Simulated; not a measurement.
**Run report: Al, geometry relaxation**

- system: Al (Fm-3m, 8 atoms in the cell)
- method: DFT r2SCAN, scalar-relativistic, plane waves, PAW, no spin polarisation

The structure derives from a Materials Project entry. It belongs to a series of runs on one base structure; here: 0 of 8 Al sites taken by In, cell and atoms relaxed. Figures and captions count atoms from 1; the log counts them from 0 in places.

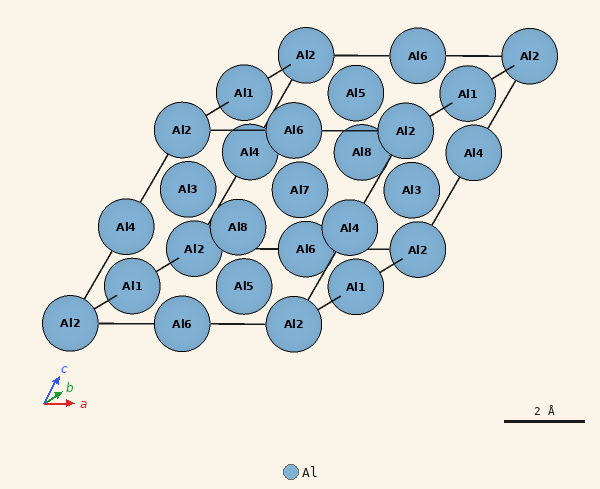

Figure 1. The starting structure (spheres-only view of the cell of the calculation, seen at an oblique angle; atoms are numbered from 1 in the order of the input).

**Input**
```yaml
crystal:
  lattice:
    - [-3.9926793692, 0.0, 3.9926793692]
    - [-3.9926793692, -3.9926793692, 0.0]
    - [0.0, -3.9926793692, 3.9926793692]
  atoms:
    - { symbol: Al, position: [0.0, 0.5, 0.0] }
    - { symbol: Al, position: [0.0, 0.0, 0.0] }
    - { symbol: Al, position: [0.0, 0.5, 0.5] }
    - { symbol: Al, position: [0.0, 0.0, 0.5] }
    - { symbol: Al, position: [0.5, 0.5, 0.0] }
    - { symbol: Al, position: [0.5, 0.0, 0.0] }
    - { symbol: Al, position: [0.5, 0.5, 0.5] }
    - { symbol: Al, position: [0.5, 0.0, 0.5] }
basis:
  ecutwfc: 500
kpoints:
  mp_grid: { grid: [8, 8, 8] }
hamiltonian:
  xc: r2scan
scf:
  occupations: { method: gaussian, width: 0.1 }
output:
  forces: true
  stress: true
  eigenvalues: true
relax:
  adjacent_minimum: "off"
  f_tol: 0.015
  max_steps: 60
  cell: { stress_tol: 0.15 }
```

Launched with:
```bash
dft run input.yaml --threads 1 --pin off --max-ram 2560MiB --backend cpu --events-out ev --progress --plain --runs-dir out
```

**Output**
```
Engine: dft, x86_64-unknown-linux-gnu
Pseudopotentials: kind: paw
Pseudopotential: Al, paw, valence charge 3, recommended cutoff 500 eV (meta_gga), Al.paw
Functional definition: r2SCAN
  parameter k0 = 0.174
  parameter k1 = 0.065
  parameter a1 = 4.9479
  exchange = r2scan_x(k0 = k0, k1 = k1, a1 = a1)
  correlation = r2scan_c
Crystal: 8 atoms, lattice volume = 127.299 Å³
Basis set: ecut = 500 eV, 3215 PW (Γ), exchange–correlation on 180×180×180 points (64 copies of the dense FFT grid, shifted against one another)
Bands: 20, of which v1, the nominal top of the filled ones, is band 12 counted from 1 (11 counted from 0)
Symmetry: 384 space group operations
Space group: Fm-3m (ITA 225), of the structure as read, at distance tolerance 5.0e-5 Å
k-points: 29 of 512
Non-local potential: Al, projectors of the file, l = 0: 2, l = 1: 2, l = 2: 1
PAW form: soft (Blöchl's): semilocal exchange-correlation on the pseudo side does not see the compensation charge
PAW frozen core: Al, regenerated for the run's functional (the file was generated under x = pbe(κ = 0.804, μ = 0.2195149727645171), c = pbe(β = 0.06672455060314922))
PAW one-centre angular grid: Al, 302 points (default); XC on 160 Gauss nodes
Initial density: superposition of atomic densities (neutral atoms: chi_scale 0, normalization atom), corrected by the library's trained network
Initial wavefunctions: pseudopotential atomic-orbital guess
Functional: x = r2scan, c = r2scan; τ floored in thin density (d = 2e-4 eV/Å³)
SCF iter   1: F=—  HF=-4323.274125 eV  |F-HF|=—  |Δ(HF+E_count)|=         —  Δρ=3.25e-3  dr2=1.49e-2  dr2_τ=3.94e-2  ethr=1.77e-3  ⟨swp⟩=6.4  Hψ=3234  notcnv=0
preconditioner: auto → none  [insulator: Δε(μ)=0.147 eV  Ē_g=7.420 eV  σ=0.100 eV  W_gap=0.65  n_scr=14 (ndim 8)  ℏωp=16.1 eV  f_vac=0.000  D(μ)=2.01/eV (n_scr^D=14)  ε∞_Penn≈5.7]
SCF iter   2: F=—  HF=-4323.333937 eV  |F-HF|=—  |Δ(HF+E_count)|=   5.98e-2  Δρ=2.29e-3  dr2=7.34e-3  dr2_τ=1.85e-5  ethr=6.21e-5  ⟨swp⟩=2.0  Hψ=1327  notcnv=0  defer=65
SCF iter   3: F=—  HF=-4323.333432 eV  |F-HF|=—  |Δ(HF+E_count)|=   5.05e-4  Δρ=1.28e-3  dr2=2.21e-3  dr2_τ=5.59e-6  ethr=3.06e-5  ⟨swp⟩=1.0  Hψ=515  notcnv=0  defer=65
SCF iter   4: F=—  HF=-4323.333249 eV  |F-HF|=—  |Δ(HF+E_count)|=   1.83e-4  Δρ=4.53e-4  dr2=2.67e-4  dr2_τ=3.29e-7  ethr=9.22e-6  ⟨swp⟩=1.0  Hψ=515  notcnv=0  defer=65
SCF iter   5: F=—  HF=-4323.333236 eV  |F-HF|=—  |Δ(HF+E_count)|=   1.27e-5  Δρ=9.37e-5  dr2=1.13e-5  dr2_τ=1.25e-8  ethr=1.11e-6  ⟨swp⟩=1.0  Hψ=515  notcnv=0  defer=65
SCF iter   6: F=—  HF=-4323.333245 eV  |F-HF|=—  |Δ(HF+E_count)|=   8.33e-6  Δρ=1.28e-5  dr2=2.14e-7  dr2_τ=2.75e-10  ethr=4.72e-8  ⟨swp⟩=1.0  Hψ=515  notcnv=0  defer=65
SCF iter   7: F=-4323.333245 eV  HF=-4323.333245 eV  |F-HF|=1.23e-10  |Δ(HF+E_count)|=   9.99e-9  Δρ=9.63e-7  dr2=1.23e-9  dr2_τ=1.21e-12  ethr=4.17e-10  ⟨swp⟩=7.4  Hψ=2135  notcnv=0
SCF 1 converged in 7 iterations: F = -4323.333245 eV  dr2 = 1.23e-9
  greatest PAW one-centre occupation: 0.437 electrons in one spin orbital (limit 2), on the Al atom at site 7 (counted from 0), in its partial waves of l = 0
relax step   1: F+E_penalty+E_count = -4323.33324468 eV  Δ(F+E_penalty+E_count) = +0.000e0 eV  max|allowed force component| = 5.841e-31 eV/Å  Δτ_max = 0.0000 Å  P = +0.093 GPa  Ω = 127.299 Å³  (7 SCF iters, dr2 threshold 1.00e-7 eV, accepted)
Initial density: handed on by an earlier stage of this run
Initial wavefunctions: pseudopotential atomic-orbital guess (no wavefunctions were taken with the density)
iter 1 solved again at ethr=1.22e-8 eV; its pass at ethr=3.10e-3 eV (dr2=2.94e-6 eV) is discarded
SCF iter   1: F=—  HF=-4323.333238 eV  |F-HF|=—  |Δ(HF+E_count)|=         —  Δρ=9.37e-7  dr2=1.15e-9  dr2_τ=1.37e-12  ethr=1.22e-8  ⟨swp⟩=3.0  Hψ=4719  notcnv=0
preconditioner: auto → none  [insulator: Δε(μ)=0.127 eV  Ē_g=7.423 eV  σ=0.100 eV  W_gap=0.56  n_scr=14 (ndim 8)  ℏωp=16.1 eV  f_vac=0.000  D(μ)=2.00/eV (n_scr^D=14)  ε∞_Penn≈5.7]
SCF iter   2: F=—  HF=-4323.333245 eV  |F-HF|=—  |Δ(HF+E_count)|=   6.74e-6  Δρ=4.98e-7  dr2=3.28e-10  dr2_τ=5.59e-13  ethr=3.00e-12  ⟨swp⟩=4.3  Hψ=2559  notcnv=0
SCF iter   3: F=-4323.333245 eV  HF=-4323.333245 eV  |F-HF|=1.82e-12  |Δ(HF+E_count)|=  6.09e-11  Δρ=2.83e-8  dr2=1.12e-12  dr2_τ=2.61e-13  ethr=1.37e-12  ⟨swp⟩=1.7  Hψ=1637  notcnv=0
SCF 2 converged in 3 iterations: F = -4323.333245 eV  dr2 = 1.12e-12
relax step   2: F+E_penalty+E_count = -4323.33324468 eV  Δ(F+E_penalty+E_count) = -2.365e-11 eV  max|allowed force component| = 4.761e-31 eV/Å  Δτ_max = 0.0000 Å  P = +0.093 GPa  Ω = 127.299 Å³  stress off target by 9.26e-2 GPa  SCF on the basis re-selected at this cell (its energy is not comparable with the rows above)  (3 SCF iters)
```

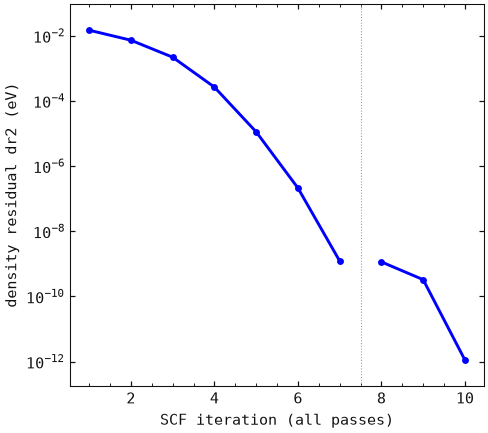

Figure 2. Convergence of the self-consistent field: density residual dr2 against the SCF iteration. The dotted lines part the SCF passes of the relaxation: geometry steps, rejected trials and re-solves on a re-selected basis. The passes take 7 and 3 iterations.

```
basis re-selected at this cell: Δ(F+E_penalty+E_count) = -2.365e-11 eV, ΔP = +0.000 GPa vs the last step (what re-selecting the basis moved, of the pressure what is left beyond the Pulay correction that the steps carried, after the strain that the cell walked since its last selection, with what the two solves' SCF thresholds leave and, on support functions, any second-order correction that the steps lacked; it is no measure of the basis error at this ecutwfc). This SCF's stress stands 9.26e-2 GPa from its target on what of the cell is left free (relax.cell.stress_tol is 1.50e-1 GPa) and its largest allowed force component is 4.76e-31 eV/Å (relax.f_tol is 1.50e-2 eV/Å): within both
SCF converged after 3 iterations
Free energy (F): -4323.333245 eV
Harris-Foulkes:  -4323.333245 eV  (|F-HF|=1.82e-12)
Internal energy: -4323.323229 eV  (E = F + TS)
E sigma→0 (E₀):  -4323.328237 eV
Entropy (-TS):   -0.010016 eV (-1.252 meV/atom)
Fermi energy:    8.389930 eV
--- Per-component energies (eV) ---
  E_band       = 84.827065
  E_kinetic    = 188.230870
  E_local      = 86.538609  (includes V_loc(G=0)·N_el)
  E_nonlocal   = 76.981861
  E_hartree    = 0.997355
  E_xc         = -295.362795
  E_vxc        = -251.409409  (∫ρ·V_xc dr)
  E_paw        = -3784.955319  (= ΣΔE_a)
  E_vpaw       = -27.327474  (= ΣTr[D̂ρ^β])
  E_aug_tail   = -0.000007  (compensation charges beyond the density's cutoff)
  E_vtau       = 9.817903  (kinetic-family band-sum trace: ∫τ·v_τ [+ j·A + Jᵃ·Aᵃ] dr)
  E_ewald      = -595.272939
  E_core_change = -0.480864  (= ΣΔE_core)
  E_smearing   = -0.010016  (= −TS)
  E_closure    = 0.000000  (closes the sum)
  Σ components = -4323.333245   (vs F -4323.333245, Δ=0.00e0)
--- Forces (eV/Å), atoms counted from 1 ---
  atom   1  Al    -0.00000000     0.00000000    -0.00000000
  atom   2  Al    -0.00000000    -0.00000000    -0.00000000
  atom   3  Al    -0.00000000     0.00000000     0.00000000
  atom   4  Al    -0.00000000     0.00000000    -0.00000000
  atom   5  Al    -0.00000000     0.00000000     0.00000000
  atom   6  Al    -0.00000000     0.00000000    -0.00000000
  atom   7  Al    -0.00000000     0.00000000     0.00000000
  atom   8  Al    -0.00000000     0.00000000    -0.00000000
  max |Σ_I F_I| component: 2.89e-30 eV/Å
--- Stress (GPa, compression-positive) ---
        0.092571      -0.000000       0.000000
        0.000000       0.092571      -0.000000
        0.000000      -0.000000       0.092571
  P = ⅓ Tr σ = 0.0926 GPa (0.926 kbar)
--- Band table (eV; the first three rows and the last of 29) ---
  k-point 0: bands = ["-3.7419", "3.2000", "3.2000", "3.2000", "3.2000", "3.7744", "3.7744", "3.7744", "3.7744", "5.1021", "5.1021", "5.1021", "6.6896", "6.6896", "6.6896", "13.8257", "13.8257", "13.8257", "14.5427", "14.5427"]
  k-point 1: bands = ["-3.6265", "1.7994", "2.9401", "2.9401", "2.9401", "4.2509", "4.2509", "4.2509", "4.5860", "4.5860", "4.5860", "5.3771", "7.4126", "7.4126", "7.4126", "12.4697", "12.4697", "12.4697", "14.6404", "14.6404"]
  k-point 2: bands = ["-3.2808", "0.3546", "2.7099", "2.7099", "2.7099", "3.8465", "3.8465", "3.8465", "5.1290", "5.1290", "5.1290", "7.4273", "8.7482", "8.7482", "8.7482", "10.7799", "10.7799", "10.7799", "14.9338", "14.9338"]
  k-point 28: bands = ["-0.6960", "-0.6960", "-0.6960", "-0.6960", "4.0261", "4.0261", "4.0261", "4.0261", "7.9266", "7.9266", "7.9266", "7.9266", "9.7160", "9.7160", "9.7160", "9.7160", "12.4608", "12.4608", "12.4608", "12.4608"]
--- Relaxed structure (1 steps of the walk, 1 accepted, 1 SCFs on fresh bases) ---
  F+E_penalty+E_count = -4323.33324468 eV   max|allowed force component| = 4.761e-31 eV/Å   (the final SCF, on the basis selected at the relaxed cell)
  cell:  # Å, volume = 127.2985 Å³
    - [-3.9926793692, 0.0, 3.9926793692]
    - [-3.9926793692, -3.9926793692, 0.0]
    - [0.0, -3.9926793692, 3.9926793692]
  atoms:
    - { symbol: Al, position: [0.0, 0.5, 0.0] }
    - { symbol: Al, position: [0.0, -0.0, 0.0] }
    - { symbol: Al, position: [0.0, 0.5, 0.5] }
    - { symbol: Al, position: [0.0, 0.0, 0.5] }
    - { symbol: Al, position: [0.5, 0.5, 0.0] }
    - { symbol: Al, position: [0.5, 0.0, 0.0] }
    - { symbol: Al, position: [0.5, 0.5, 0.5] }
    - { symbol: Al, position: [0.5, 0.0, 0.5] }
```

**Trajectory as extended XYZ (Å, eV, eV/Å), 2 frames, from step=1 to step=2**
```
8
Lattice="-3.9927 0.0000 3.9927 -3.9927 -3.9927 0.0000 0.0000 -3.9927 3.9927" Properties=species:S:1:pos:R:3:forces:R:3 step=1 energy=-4323.33324 pressure_GPa=0.09
Al   -1.9963   -1.9963    0.0000    0.0000   0.0000   0.0000
Al    0.0000    0.0000    0.0000    0.0000   0.0000   0.0000
Al   -1.9963   -3.9927    1.9963    0.0000   0.0000   0.0000
Al    0.0000   -1.9963    1.9963    0.0000   0.0000   0.0000
Al   -3.9927   -1.9963    1.9963    0.0000   0.0000   0.0000
Al   -1.9963    0.0000    1.9963    0.0000   0.0000   0.0000
Al   -3.9927   -3.9927    3.9927    0.0000   0.0000   0.0000
Al   -1.9963   -1.9963    3.9927    0.0000   0.0000   0.0000
8
Lattice="-3.9927 0.0000 3.9927 -3.9927 -3.9927 0.0000 0.0000 -3.9927 3.9927" Properties=species:S:1:pos:R:3:forces:R:3 step=2 energy=-4323.33324 pressure_GPa=0.09
Al   -1.9963   -1.9963    0.0000    0.0000   0.0000   0.0000
Al    0.0000    0.0000    0.0000    0.0000   0.0000   0.0000
Al   -1.9963   -3.9927    1.9963    0.0000   0.0000   0.0000
Al    0.0000   -1.9963    1.9963    0.0000   0.0000   0.0000
Al   -3.9927   -1.9963    1.9963    0.0000   0.0000   0.0000
Al   -1.9963    0.0000    1.9963    0.0000   0.0000   0.0000
Al   -3.9927   -3.9927    3.9927    0.0000   0.0000   0.0000
Al   -1.9963   -1.9963    3.9927    0.0000   0.0000   0.0000
```

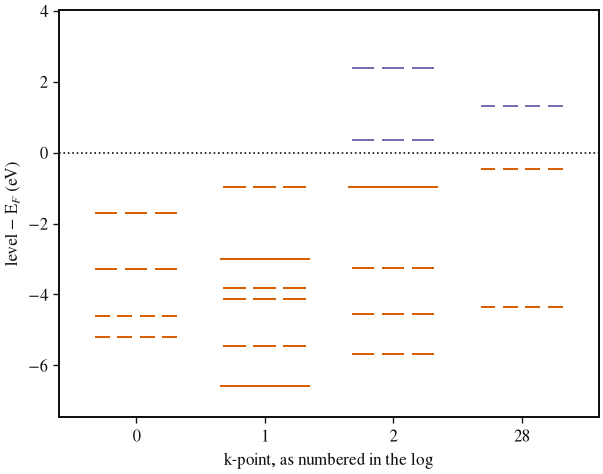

Figure 3. Kohn–Sham levels near the Fermi level (dotted) at the few k-points that the log prints; levels within 0.02 eV of each other stand side by side. The system is metallic on the full mesh.

**Results in brief**

```json
{"quantity": "outcome", "value": "converged"}
{"quantity": "space group (tolerance 0.01 Å)", "value": "Fm-3m (225)"}
{"quantity": "electrons treated", "value": "24"}
{"quantity": "free energy", "value": "−4323.3332 eV"}
{"quantity": "Fermi energy", "value": "8.390 eV"}
{"quantity": "gap on the k-point mesh", "value": "none (metallic)"}
{"quantity": "pressure", "value": "0.09 GPa"}
{"quantity": "final volume", "value": "127.30 Å³"}
{"quantity": "largest force (length of the vector) at the end", "value": "under 0.001 eV/Å"}
{"quantity": "final cell", "value": "a = 5.647 Å, b = 5.647 Å, c = 5.647 Å, α = 60.00°, β = 60.00°, γ = 60.00°"}
{"quantity": "hardware", "value": "1 thread of Intel Xeon @ 2.50GHz (Skylake/Cascade Lake), 189 GiB of memory available, shared host"}
{"quantity": "wall time", "value": "42 s"}
{"quantity": "peak memory", "value": "0.82 GiB"}
```
